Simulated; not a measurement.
## Single-point calculation of CO

- system: CO
- method: RHF-CCSD(T), frozen core/def2-SVP

The geometry comes from this level: PBE0-D4/def2-TZVP.

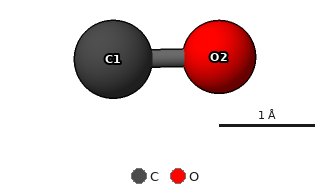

Fig. 1: The structure as given in the input (ball-and-stick view, seen at a tilt; atoms are numbered from 1 in the order of the input). Bond lengths as drawn: C–O 1.12 Å.

### Summary

```json
{"quantity": "outcome", "value": "converged"}
{"quantity": "total energy", "value": "−3073.5361 eV"}
{"quantity": "mean-field energy", "value": "−3065.2649 eV"}
{"quantity": "CCSD correlation", "value": "−7.9792 eV"}
{"quantity": "(T) correction", "value": "−0.2919 eV"}
{"quantity": "T1 diagnostic", "value": "0.019"}
{"quantity": "SCF solution under orbital rotations", "value": "stable"}
{"quantity": "hardware", "value": "2 CPU threads, shared host"}
{"quantity": "peak memory", "value": "0.08 GiB"}
```

### The input
```yaml
crystal:
  periodic: [false, false, false]
  atoms:
    - {symbol: C, position_ang: [0.479925, -0.155065, 0.247237]}
    - {symbol: O, position_ang: [-0.479925, 0.155065, -0.247237]}
basis:
  gaussian: {orbitals: def2-SVP}
correlation: {method: ccsd_t}
```

### The program's output
```
Functional definition: HF
  name "HF"
  cite "Fock, Z. Phys. 61, 126 (1930) doi:10.1007/BF01340294"
  parent pbe
  exchange = exact_x
  correlation = 0
274 factors; integrals over basis functions are off by at most 9.6e-4 eV
mean field evaluation 1: about -3064.1851 eV, gradient 2.4e1 eV
mean field evaluation 2: about -3064.1897 eV, gradient 2.4e1 eV
mean field evaluation 4: about -3065.2571 eV, gradient 1.6e0 eV
mean field evaluation 8: about -3065.2649 eV, gradient 5.7e-5 eV
mean field evaluation 16: about -3065.2648 eV, gradient 2.0e-1 eV
mean field -3065.26494033 eV, -112.6464088461 hartree, gradient 9.4e-7 eV, S^2 0.000000; 0 other end points of the search recorded, 0 dependent functions left out
2 core orbitals not correlated: weight in the atoms' cores, before any rotation towards them, 1.000 or more for the frozen orbitals, at most 0.000 for the correlated occupied ones
reference -3065.26494033 eV, -112.6464088461 hartree; 5, 5 occupied and 21, 21 virtual orbitals, 274 factors
second order -7.78882932 eV of doubles, -0.00000000 eV of singles
cycle   1  -7.61471252 eV  change    1.7e-1 eV  update   9.3e-2
cycle   2  -7.90670445 eV  change   -2.9e-1 eV  update   2.8e-2
cycle   3  -7.98538601 eV  change   -7.9e-2 eV  update   1.4e-2
cycle   4  -7.97793973 eV  change    7.4e-3 eV  update   2.3e-3
cycle   5  -7.97916067 eV  change   -1.2e-3 eV  update   7.7e-4
cycle   6  -7.97925134 eV  change   -9.1e-5 eV  update   1.5e-4
cycle   7  -7.97924930 eV  change    2.0e-6 eV  update   2.8e-5
cycle   8  -7.97924070 eV  change    8.6e-6 eV  update   7.9e-6
```

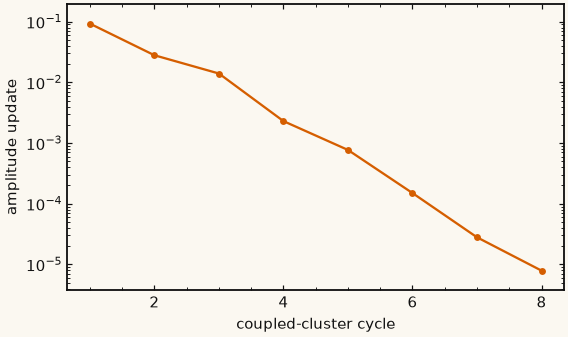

Fig. 2: Convergence of the coupled-cluster equations: amplitude update against the coupled-cluster cycle. The residual falls at every step.

```
perturbative correction -0.29188096 eV, -0.0107264274 hartree
Total energy: -3073.53606199 eV, -112.9503669607 hartree
```

A run of the CCSD(T)/def2-SVP single point behind this (2 atoms in its input) took 0.15 s of wall time on 2 threads (processor not recorded). The program was a development build.
